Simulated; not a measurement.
# Ag: other elements on the same sites, part 3 of 3

What happens to the structure of Ag under Ag → Li; Ag → K? Each swap replaces an element on all its sites; cell and atoms are relaxed again.

DFT PBEsol, scalar-relativistic, plane waves, PAW. The steps go on from the part before.

### 8 A loose first relaxation (K)

The input, input.yaml:

```yaml
crystal:
  lattice:
    - [3.6264896688, 0.0, 0.0]
    - [-1.8132448344, 3.1406321798, 0.0]
    - [0.0, 0.0, 11.8440506029]
  atoms:
    - { symbol: K, position: [0.0, 0.0, 0.0] }
    - { symbol: K, position: [0.0, 0.0, 0.5] }
    - { symbol: K, position: [0.3333333333, 0.6666666667, 0.25] }
    - { symbol: K, position: [0.6666666667, 0.3333333333, 0.75] }
basis:
  ecutwfc: 420
kpoints:
  mp_grid: { grid: [6, 6, 2] }
hamiltonian:
  xc: pbesol
scf:
  occupations: { method: gaussian, width: 0.1 }
output:
  forces: true
  stress: true
  eigenvalues: true
relax:
  adjacent_minimum: "off"
  f_tol: 0.05
  max_steps: 60
  cell: { stress_tol: 0.5 }
```

Started as:

```
$ dft run input.yaml --threads 1 --pin off --max-ram 2560MiB --backend cpu --events-out ev --progress --plain --runs-dir out
```

Output:

```text
Warning: RAYON_NUM_THREADS=1 ignored (pool sized by the plan → 1); use --threads N
Engine: dft, aarch64-unknown-linux-gnu
Pseudopotentials: kind: paw
Pseudopotential: K, paw, valence charge 9, recommended cutoff 420 eV (normal), K.paw
Functional definition: PBEsol
  exchange = pbesol_x
  correlation = pbesol_c
Crystal: 4 atoms, lattice volume = 134.897 Å³
Basis set: ecut = 420 eV, 2619 PW (Γ), exchange–correlation on 50×50×160 points (8 copies of the dense FFT grid, shifted against one another)
Bands: 22, of which v1, the nominal top of the filled ones, is band 18 counted from 1 (17 counted from 0)
Symmetry: 24 space group operations
Space group: P63/mmc (ITA 194), of the structure as read, at distance tolerance 5.1e-5 Å
k-points: 14 of 72
Non-local potential: K, projectors of the file, l = 0: 3, l = 1: 2, l = 2: 2
PAW form: soft (Blöchl's): semilocal exchange-correlation on the pseudo side does not see the compensation charge
PAW frozen core: K, regenerated for the run's functional, and the local potential with it (the file was generated under x = pbe(κ = 0.804, μ = 0.2195149727645171), c = pbe(β = 0.06672455060314922))
PAW one-centre angular grid: K, 110 points (default); XC on 64 Gauss nodes
Initial density: superposition of atomic densities (neutral atoms: chi_scale 0, normalization atom), corrected by the library's trained network
Initial wavefunctions: pseudopotential atomic-orbital guess
Functional: x = pbesol(κ = 0.804, μ = 0.12345679012345678), c = pbesol(β = 0.046)
SCF iter   1: F=—  HF=-6061.280246 eV  |F-HF|=—  |Δ(HF+E_count)|=         —  Δρ=3.19e-3  dr2=1.52e-2  ethr=1.77e-3  ⟨swp⟩=5.4  Hψ=1350  notcnv=0
preconditioner: auto → Kerker (q_TF=auto, 2.189 Å⁻¹)  [metal: Δε(μ)=0.025 eV  Ē_g=14.541 eV  σ=0.100 eV  W_gap=0.14  n_scr=26 (ndim 8)  ℏωp=16.9 eV  f_vac=0.000  D(μ)=4.17/eV (n_scr^D=38)]
SCF iter   2: F=—  HF=-6061.274039 eV  |F-HF|=—  |Δ(HF+E_count)|=   6.21e-3  Δρ=1.71e-3  dr2=4.79e-3  ethr=4.21e-5  ⟨swp⟩=2.5  Hψ=657  notcnv=0
SCF iter   3: F=—  HF=-6061.273439 eV  |F-HF|=—  |Δ(HF+E_count)|=   6.00e-4  Δρ=4.91e-4  dr2=5.19e-4  ethr=1.33e-5  ⟨swp⟩=2.1  Hψ=530  notcnv=0
SCF iter   4: F=—  HF=-6061.273528 eV  |F-HF|=—  |Δ(HF+E_count)|=   8.88e-5  Δρ=1.27e-4  dr2=2.80e-5  ethr=1.44e-6  ⟨swp⟩=2.4  Hψ=556  notcnv=0
SCF iter   5: F=—  HF=-6061.273497 eV  |F-HF|=—  |Δ(HF+E_count)|=   3.03e-5  Δρ=2.69e-5  dr2=1.16e-6  ethr=7.76e-8  ⟨swp⟩=2.4  Hψ=446  notcnv=0
SCF iter   6: F=-6061.273497 eV  HF=-6061.273497 eV  |F-HF|=9.22e-9  |Δ(HF+E_count)|=   1.60e-7  Δρ=4.58e-6  dr2=2.33e-8  ethr=2.78e-10  ⟨swp⟩=4.0  Hψ=1316  notcnv=0
SCF 1 converged in 6 iterations: F = -6061.273497 eV  dr2 = 2.33e-8
relax step   1: F+E_penalty+E_count = -6061.27349741 eV  Δ(F+E_penalty+E_count) = +0.000e0 eV  max|allowed force component| = 2.313e-18 eV/Å  Δτ_max = 0.0000 Å  P = +10.825 GPa  Ω = 134.897 Å³  (6 SCF iters, dr2 threshold 1.00e-7 eV, accepted)
Crystal: 4 atoms, lattice volume = 155.185 Å³
Basis set: ecut = 420 eV, 3041 PW (Γ), exchange–correlation on 50×50×160 points (8 copies of the dense FFT grid, shifted against one another)
Initial density: handed on by an earlier stage of this run
Initial wavefunctions: those handed on with the density
iter 1 solved again at ethr=3.01e-5 eV; its pass at ethr=3.10e-3 eV (dr2=1.09e-2 eV) is discarded
SCF iter   1: F=—  HF=-6062.390693 eV  |F-HF|=—  |Δ(HF+E_count)|=         —  Δρ=1.86e-3  dr2=1.09e-2  ethr=3.01e-5  ⟨swp⟩=1.1  Hψ=1717  notcnv=0
preconditioner: auto → Resta (q_TF=auto, 2.139 Å⁻¹)  ε∞=8.5  [insulator: Δε(μ)=0.206 eV  Ē_g=2.183 eV  σ=0.100 eV  W_gap=0.85  n_scr=26 (ndim 8)  ℏωp=6.0 eV  f_vac=0.000  D(μ)=1.38/eV (n_scr^D=4)  ε∞_Penn≈8.5]
SCF iter   2: F=—  HF=-6062.387772 eV  |F-HF|=—  |Δ(HF+E_count)|=   2.92e-3  Δρ=1.17e-3  dr2=4.18e-3  ethr=3.01e-5  ⟨swp⟩=1.0  Hψ=308  notcnv=0
SCF iter   3: F=—  HF=-6062.386538 eV  |F-HF|=—  |Δ(HF+E_count)|=   1.23e-3  Δρ=2.66e-4  dr2=1.48e-4  ethr=1.16e-5  ⟨swp⟩=2.6  Hψ=590  notcnv=0
SCF iter   4: F=—  HF=-6062.386475 eV  |F-HF|=—  |Δ(HF+E_count)|=   6.32e-5  Δρ=4.60e-5  dr2=3.17e-6  ethr=4.11e-7  ⟨swp⟩=2.0  Hψ=497  notcnv=0
SCF iter   5: F=-6062.386477 eV  HF=-6062.386477 eV  |F-HF|=5.37e-8  |Δ(HF+E_count)|=   1.65e-6  Δρ=7.41e-6  dr2=1.13e-7  ethr=1.11e-9  ⟨swp⟩=5.8  Hψ=1200  notcnv=0
SCF 2 converged in 5 iterations: F = -6062.386477 eV  dr2 = 1.13e-7
relax step   2: F+E_penalty+E_count = -6062.38647660 eV  Δ(F+E_penalty+E_count) = -1.113e0 eV  max|allowed force component| = 1.590e-18 eV/Å  Δτ_max = 0.0000 Å  P = +6.968 GPa  Ω = 155.185 Å³  energy of the carried Pulay correction = -2.014e-4 eV  (5 SCF iters, dr2 threshold 4.00e-7 eV, accepted)
Crystal: 4 atoms, lattice volume = 177.042 Å³
Basis set: ecut = 420 eV, 3523 PW (Γ), exchange–correlation on 50×50×160 points (8 copies of the dense FFT grid, shifted against one another)
iter 1 solved again at ethr=2.19e-5 eV; its pass at ethr=3.10e-3 eV (dr2=7.89e-3 eV) is discarded
SCF iter   1: F=—  HF=-6063.141396 eV  |F-HF|=—  |Δ(HF+E_count)|=         —  Δρ=1.46e-3  dr2=8.01e-3  ethr=2.19e-5  ⟨swp⟩=1.4  Hψ=1690  notcnv=0
preconditioner: auto → Resta (q_TF=auto, 2.092 Å⁻¹)  ε∞=7.6  [insulator: Δε(μ)=0.282 eV  Ē_g=2.173 eV  σ=0.100 eV  W_gap=0.94  n_scr=38 (ndim 8)  ℏωp=5.6 eV  f_vac=0.000  D(μ)=0.93/eV (n_scr^D=4)  ε∞_Penn≈7.6]
SCF iter   2: F=—  HF=-6063.139261 eV  |F-HF|=—  |Δ(HF+E_count)|=   2.14e-3  Δρ=9.43e-4  dr2=3.27e-3  ethr=2.19e-5  ⟨swp⟩=1.0  Hψ=308  notcnv=0
SCF iter   3: F=—  HF=-6063.138243 eV  |F-HF|=—  |Δ(HF+E_count)|=   1.02e-3  Δρ=2.10e-4  dr2=9.19e-5  ethr=9.07e-6  ⟨swp⟩=2.8  Hψ=588  notcnv=0
SCF iter   4: F=—  HF=-6063.138387 eV  |F-HF|=—  |Δ(HF+E_count)|=   1.44e-4  Δρ=3.75e-5  dr2=2.57e-6  ethr=2.55e-7  ⟨swp⟩=1.3  Hψ=322  notcnv=0
SCF iter   5: F=-6063.138388 eV  HF=-6063.138388 eV  |F-HF|=3.98e-9  |Δ(HF+E_count)|=   1.28e-6  Δρ=7.45e-6  dr2=1.72e-7  ethr=1.11e-9  ⟨swp⟩=5.6  Hψ=1194  notcnv=0
SCF 3 converged in 5 iterations: F = -6063.138388 eV  dr2 = 1.72e-7
relax step   3: F+E_penalty+E_count = -6063.13838807 eV  Δ(F+E_penalty+E_count) = -7.519e-1 eV  max|allowed force component| = 5.782e-19 eV/Å  Δτ_max = 0.0000 Å  P = +4.241 GPa  Ω = 177.042 Å³  energy of the carried Pulay correction = -3.894e-4 eV  (5 SCF iters, dr2 threshold 4.00e-7 eV, accepted)
[... 10 lines left out ...]
relax step   4: F+E_penalty+E_count = -6063.61759364 eV  Δ(F+E_penalty+E_count) = -4.792e-1 eV  max|allowed force component| = 4.337e-19 eV/Å  Δτ_max = 0.0000 Å  P = +2.314 GPa  Ω = 200.898 Å³  energy of the carried Pulay correction = -5.673e-4 eV  (5 SCF iters, dr2 threshold 4.00e-7 eV, accepted)
[... 10 lines left out ...]
relax step   5: F+E_penalty+E_count = -6063.86694052 eV  Δ(F+E_penalty+E_count) = -2.493e-1 eV  max|allowed force component| = 1.193e-18 eV/Å  Δτ_max = 0.0000 Å  P = +0.838 GPa  Ω = 226.774 Å³  energy of the carried Pulay correction = -7.345e-4 eV  (5 SCF iters, dr2 threshold 4.00e-7 eV, accepted)
[... 10 lines left out ...]
relax step   6: F+E_penalty+E_count = -6063.91234621 eV  Δ(F+E_penalty+E_count) = -4.541e-2 eV  max|allowed force component| = 9.758e-19 eV/Å  Δτ_max = 0.0000 Å  P = -0.009 GPa  Ω = 244.627 Å³  energy of the carried Pulay correction = -8.372e-4 eV  (5 SCF iters, dr2 threshold 4.00e-7 eV, accepted)
[... 11 lines left out ...]
relax step   7: F+E_penalty+E_count = -6064.04475185 eV  Δ(F+E_penalty+E_count) = -1.324e-1 eV  max|allowed force component| = 1.229e-18 eV/Å  Δτ_max = 0.0000 Å  P = +0.744 GPa  Ω = 244.627 Å³  stress off target by 7.85e-1 GPa  SCF on the basis re-selected at this cell (its energy is not comparable with the rows above)  (6 SCF iters)
[... 10 lines left out ...]
relax step   8: F+E_penalty+E_count = -6064.10345774 eV  Δ(F+E_penalty+E_count) = -5.871e-2 eV  max|allowed force component| = 3.397e-18 eV/Å  Δτ_max = 0.0000 Å  P = +0.358 GPa  Ω = 261.923 Å³  energy of the carried Pulay correction = -5.332e-5 eV  (4 SCF iters, dr2 threshold 4.00e-7 eV, accepted)
[... 11 lines left out ...]
relax step   9: F+E_penalty+E_count = -6064.12643842 eV  Δ(F+E_penalty+E_count) = -2.298e-2 eV  max|allowed force component| = 1.156e-18 eV/Å  Δτ_max = 0.0000 Å  P = +0.054 GPa  Ω = 280.313 Å³  energy of the carried Pulay correction = -1.216e-4 eV  (6 SCF iters, accepted)
Basis set: ecut = 420 eV, 5491 PW (Γ), exchange–correlation on 64×64×200 points (8 copies of the dense FFT grid, shifted against one another)
iter 1 solved again at ethr=1.37e-8 eV; its pass at ethr=3.10e-3 eV (dr2=4.93e-6 eV) is discarded
SCF iter   1: F=—  HF=-6064.126697 eV  |F-HF|=—  |Δ(HF+E_count)|=         —  Δρ=3.08e-5  dr2=3.42e-7  ethr=1.37e-8  ⟨swp⟩=4.2  Hψ=2611  notcnv=0
preconditioner: auto → Resta (q_TF=auto, 1.938 Å⁻¹)  ε∞=6.3  [insulator: Δε(μ)=0.277 eV  Ē_g=1.920 eV  σ=0.100 eV  W_gap=0.94  n_scr=38 (ndim 8)  ℏωp=4.4 eV  f_vac=0.000  D(μ)=0.97/eV (n_scr^D=2)  ε∞_Penn≈6.3]
SCF iter   2: F=—  HF=-6064.126662 eV  |F-HF|=—  |Δ(HF+E_count)|=   3.47e-5  Δρ=1.55e-5  dr2=7.89e-8  ethr=9.49e-10  ⟨swp⟩=2.0  Hψ=556  notcnv=0
SCF iter   3: F=-6064.126660 eV  HF=-6064.126660 eV  |F-HF|=3.39e-9  |Δ(HF+E_count)|=   1.53e-6  Δρ=8.15e-7  dr2=3.14e-10  ethr=1.11e-11  ⟨swp⟩=4.2  Hψ=1341  notcnv=0
SCF 10 converged in 3 iterations: F = -6064.126660 eV  dr2 = 3.14e-10
relax step  10: F+E_penalty+E_count = -6064.12666033 eV  Δ(F+E_penalty+E_count) = -2.219e-4 eV  max|allowed force component| = 1.952e-18 eV/Å  Δτ_max = 0.0000 Å  P = +0.056 GPa  Ω = 280.313 Å³  stress off target by 6.99e-2 GPa  SCF on the basis re-selected at this cell (its energy is not comparable with the rows above)  (3 SCF iters)
basis re-selected at this cell: Δ(F+E_penalty+E_count) = -2.219e-4 eV, ΔP = +0.002 GPa vs the last step (what re-selecting the basis moved, of the pressure what is left beyond the Pulay correction that the steps carried, after the strain that the cell walked since its last selection, with what the two solves' SCF thresholds leave and, on support functions, any second-order correction that the steps lacked; it is no measure of the basis error at this ecutwfc). The dense FFT grid was sized anew with the basis: this SCF ran on 32×32×100 points, the steps before it on 30×30×96, so part of this shift can come from that change (see relax.cell in the input reference). This SCF's stress stands 6.99e-2 GPa from its target on what of the cell is left free (relax.cell.stress_tol is 5.00e-1 GPa) and its largest allowed force component is 1.95e-18 eV/Å (relax.f_tol is 5.00e-2 eV/Å): within both
SCF converged after 3 iterations
Free energy (F): -6064.126660 eV
Harris-Foulkes:  -6064.126660 eV  (|F-HF|=3.39e-9)
Internal energy: -6064.121806 eV  (E = F + TS)
E sigma→0 (E₀):  -6064.124233 eV
Entropy (-TS):   -0.004854 eV (-1.214 meV/atom)
Fermi energy:    1.869127 eV
--- Per-component energies (eV) ---
  E_band       = -562.276107
  E_kinetic    = 1007.955679
  E_local      = -2975.992874  (includes V_loc(G=0)·N_el)
  E_nonlocal   = 55.363434
  E_hartree    = 1057.493278
  E_xc         = -528.044311
  E_vxc        = -646.886538  (∫ρ·V_xc dr)
  E_paw        = -3047.280118  (= ΣΔE_a)
  E_vpaw       = -117.702872  (= ΣTr[D̂ρ^β])
  E_aug_tail   = -0.000013  (compensation charges beyond the density's cutoff)
  E_ewald      = -1634.048422
  E_core_change = 0.431541  (= ΣΔE_core)
  E_smearing   = -0.004854  (= −TS)
  E_closure    = -0.000000  (closes the sum)
  Σ components = -6064.126660   (vs F -6064.126660, Δ=0.00e0)
--- Forces (eV/Å), atoms counted from 1 ---
  atom   1  K     -0.00000000     0.00000000    -0.00000000
  atom   2  K     -0.00000000     0.00000000     0.00000000
  atom   3  K      0.00000000    -0.00000000     0.00000000
  atom   4  K      0.00000000     0.00000000    -0.00000000
  max |Σ_I F_I| component: 8.67e-19 eV/Å
--- Stress (GPa, compression-positive) ---
        0.069899      -0.000000       0.000000
        0.000000       0.069899       0.000000
        0.000000       0.000000       0.028302
  P = ⅓ Tr σ = 0.0560 GPa (0.560 kbar)
--- Band table (eV; the first three rows and the last of 14) ---
  k-point 0: bands = ["-30.0478", "-30.0453", "-30.0449", "-30.0424", "-13.6431", "-13.6012", "-13.6003", "-13.5704", "-13.5704", "-13.5641", "-13.5641", "-13.5640", "-13.5640", "-13.5577", "-13.5577", "-13.5576", "-0.3176", "0.4486", "0.4491", "2.3044", "2.5612", "4.7846"]
  k-point 1: bands = ["-30.0470", "-30.0470", "-30.0432", "-30.0432", "-13.6308", "-13.6308", "-13.5703", "-13.5703", "-13.5686", "-13.5686", "-13.5686", "-13.5686", "-13.5596", "-13.5596", "-13.5596", "-13.5596", "-0.1207", "-0.1207", "1.3281", "1.3281", "3.6304", "3.6304"]
  k-point 2: bands = ["-30.0467", "-30.0446", "-30.0442", "-30.0420", "-13.6361", "-13.6047", "-13.6043", "-13.5837", "-13.5750", "-13.5746", "-13.5727", "-13.5704", "-13.5675", "-13.5674", "-13.5607", "-13.5599", "-0.0234", "0.7244", "0.7249", "2.6036", "2.6966", "4.7229"]
  k-point 13: bands = ["-30.0421", "-30.0421", "-30.0417", "-30.0417", "-13.6197", "-13.6197", "-13.6161", "-13.6161", "-13.6032", "-13.6032", "-13.6008", "-13.6008", "-13.5787", "-13.5787", "-13.5778", "-13.5778", "2.7782", "2.7782", "2.8807", "2.8807", "2.8978", "2.8978"]
--- Relaxed structure (8 steps of the walk, 8 accepted, 2 SCFs on fresh bases) ---
  F+E_penalty+E_count = -6064.12666033 eV   max|allowed force component| = 1.952e-18 eV/Å   (the final SCF, on the basis selected at the relaxed cell)
  cell:  # Å, volume = 280.3128 Å³
    - [4.666208463609369, 0.0, 0.0]
    - [-2.3331042318046844, 4.041055068839668, 0.0]
    - [0.0, 0.0, 14.865652024524257]
  atoms:
    - { symbol: K, position: [3.5163870456479795e-35, 3.090353937593576e-35, 1.0507019328048339e-36] }
    - { symbol: K, position: [8.702526186416316e-37, -1.8639437960293876e-36, 0.5000000000000001] }
    - { symbol: K, position: [0.33333333333333337, 0.6666666666666669, 0.25000000000000006] }
    - { symbol: K, position: [0.6666666666666667, 0.33333333333333337, 0.7500000000000002] }
```

Wall time 23 s (1 thread of Arm Neoverse V2, shared host); peak memory 0.43 GiB.

Relaxation path:

| step | energy from step 1 (eV/cell) | largest force component (eV/Å) | pressure (GPa) | volume (Å³) |
| --- | --- | --- | --- | --- |
| 1 | 0.0000 | 0.0000 | 10.83 | 134.90 |
| 2 | -1.1130 | 0.0000 | 6.97 | 155.19 |
| 3 | -1.8649 | 0.0000 | 4.24 | 177.04 |
| 4 | -2.3441 | 0.0000 | 2.31 | 200.90 |
| 5 | -2.5934 | 0.0000 | 0.84 | 226.77 |
| 6 | -2.6388 | 0.0000 | -0.01 | 244.63 |
| 7 | -2.7713 | 0.0000 | 0.74 | 244.63 |
| 8 | -2.8300 | 0.0000 | 0.36 | 261.92 |
| 9 | -2.8529 | 0.0000 | 0.05 | 280.31 |
| 10 | -2.8532 | 0.0000 | 0.06 | 280.31 |

Step 1 is the start. Steps 7, 10 each repeat the geometry before them on a plane-wave basis chosen anew, so the energy can jump there without any move.

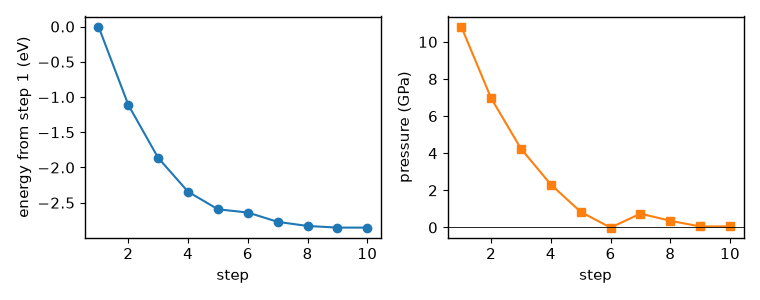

Energy and pressure along the relaxation.

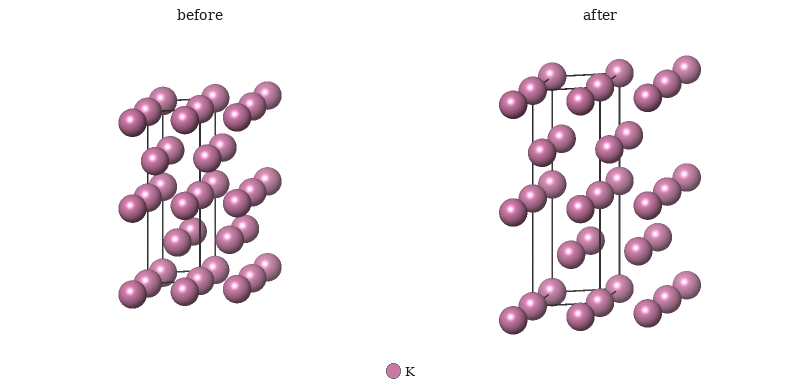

Before and after, at one scale.

|  | before | after | change |
| --- | --- | --- | --- |
| a (Å) | 3.626 | 4.666 | +28.7 % |
| b (Å) | 3.626 | 4.666 | +28.7 % |
| c (Å) | 11.844 | 14.866 | +25.5 % |
| volume (Å³/atom) | 33.72 | 70.08 | +107.8 % |
| shortest distance (Å) | 3.626 | 4.590 | +26.6 % |
| space group (0.01 Å) | P6_3/mmc | P6_3/mmc | same |

Forces and stress were held to the start's 24 operations: a distortion of lower symmetry was not tested.

### 9 Full relaxation (K)

Changes to input.yaml since step 8:

```diff
@@ -2,5 +2,5 @@
   lattice:
-    - [3.6264896688, 0.0, 0.0]
-    - [-1.8132448344, 3.1406321798, 0.0]
-    - [0.0, 0.0, 11.8440506029]
+    - [4.6662084636, 0.0, 0.0]
+    - [-2.3331042318, 4.0410550688, 0.0]
+    - [0.0, 0.0, 14.8656520245]
   atoms:
@@ -13,3 +13,3 @@
 kpoints:
-  mp_grid: { grid: [6, 6, 2] }
+  mp_grid: { grid: [12, 12, 4] }
 hamiltonian:
@@ -24,4 +24,4 @@
   adjacent_minimum: "off"
-  f_tol: 0.05
+  f_tol: 0.01
   max_steps: 60
-  cell: { stress_tol: 0.5 }
+  cell: { stress_tol: 0.1 }
```

Started as:

```
$ dft run input.yaml --threads 1 --pin off --max-ram 2560MiB --backend cpu --events-out ev --progress --plain --runs-dir out
```

Output, shortened:

```text
Warning: RAYON_NUM_THREADS=1 ignored (pool sized by the plan → 1); use --threads N
[...]
[... 3 set-up lines as earlier in the session ...]
[...]
Crystal: 4 atoms, lattice volume = 280.313 Å³
Basis set: ecut = 420 eV, 5491 PW (Γ), exchange–correlation on 64×64×200 points (8 copies of the dense FFT grid, shifted against one another)
[...]
  cell:  # Å, volume = 284.7426 Å³
    - [4.666067310316113, 0.0, 0.0]
    - [-2.3330336551580566, 4.040932826501882, 0.0]
    - [0.0, 0.0, 15.101493041672553]
  atoms:
    - { symbol: K, position: [-2.3877977252953734e-35, -2.772356386006893e-35, 0.0] }
    - { symbol: K, position: [-4.4336814390332346e-35, -2.6668610114973976e-35, 0.5000000000000001] }
    - { symbol: K, position: [0.33333333333333337, 0.6666666666666669, 0.25000000000000006] }
    - { symbol: K, position: [0.6666666666666667, 0.33333333333333337, 0.7500000000000001] }
```

It took 50 s on 1 thread of Arm Neoverse V2, shared host; peak memory 0.59 GiB.

Relaxation path:

| step | E - E(step 1) (eV/cell) | largest force component (eV/Å) | pressure (GPa) | volume (Å³) |
| --- | --- | --- | --- | --- |
| 1 | 0.0000 | 0.0000 | 0.06 | 280.31 |
| 2 | -0.0004 | 0.0000 | 0.05 | 280.87 |
| 3 | -0.0018 | 0.0000 | 0.00 | 284.74 |
| 4 | -0.0018 | 0.0000 | 0.00 | 284.74 |

Step 1 is the start. Step 4 repeats the geometry before it on a plane-wave basis chosen anew for that cell, so its energy need not be comparable with the rows above.

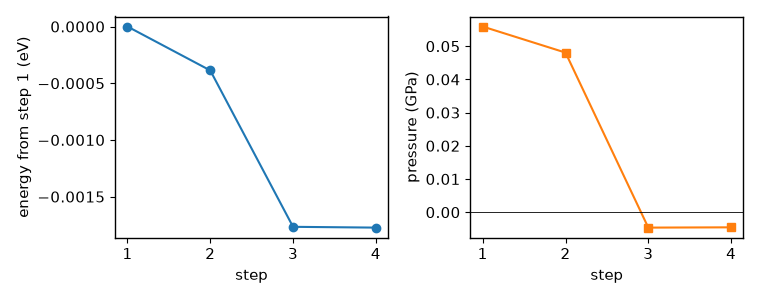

Energy and pressure along the relaxation.

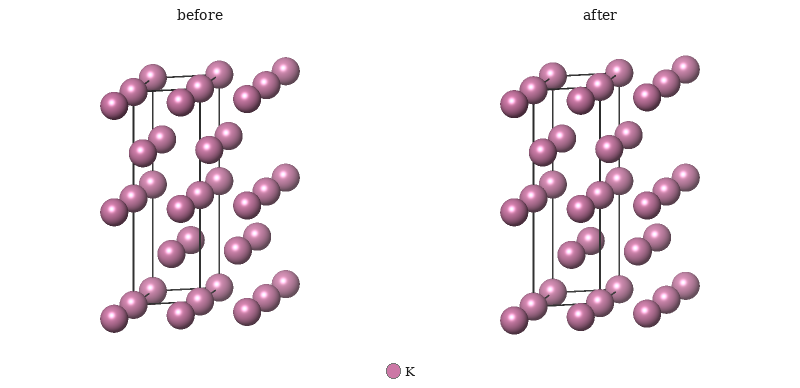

Before and after, at one scale.

|  | before | after | change |
| --- | --- | --- | --- |
| a (Å) | 4.666 | 4.666 | 0.0 % |
| b (Å) | 4.666 | 4.666 | 0.0 % |
| c (Å) | 14.866 | 15.101 | +1.6 % |
| volume (Å³/atom) | 70.08 | 71.19 | +1.6 % |
| shortest distance (Å) | 4.590 | 4.638 | +1.0 % |
| space group (0.01 Å) | P6_3/mmc | P6_3/mmc | same |

The run keeps the 24 symmetry operations of the start, so it could not have lowered the symmetry.

### 10 Comparison

Lengths are those of the vectors of the cell that was run:

| swap | formula | volume (Å³/atom) | a (Å) | b (Å) | c (Å) | gap (eV) | space group |
| --- | --- | --- | --- | --- | --- | --- | --- |
| none | Ag | 16.67 | 2.867 | 2.867 | 9.365 | metal | P6_3/mmc (194) |
| Ag → Li | Li | 20.20 | 3.051 | 3.051 | 10.026 | metal | P6_3/mmc (194) |
| Ag → K | K | 71.19 | 4.666 | 4.666 | 15.101 | metal | P6_3/mmc (194) |

Lengths are those of the computed cell.

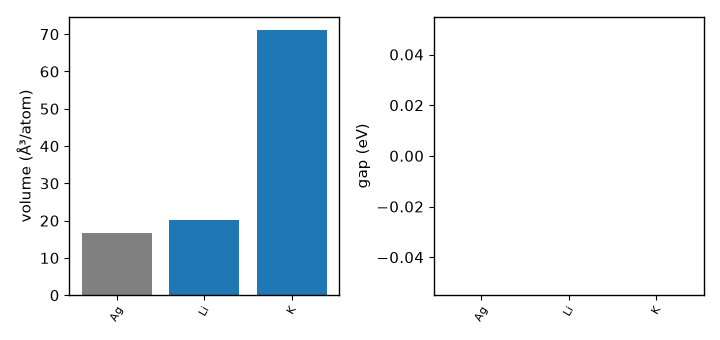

Volume, gap of each crystal; the start is grey.

### 11 What came out

This closing draws on all 3 parts.

| quantity | value |
| --- | --- |
| Ag → Li (Li) | 20.20 Å³/atom, gap none (metal) |
| Ag → K (K) | 71.19 Å³/atom, gap none (metal) |

Per atom and against the relaxed parent, K is the largest of the new crystals (+327.0 %) and Li the smallest (+21.2 %). All of them are metals at this level.
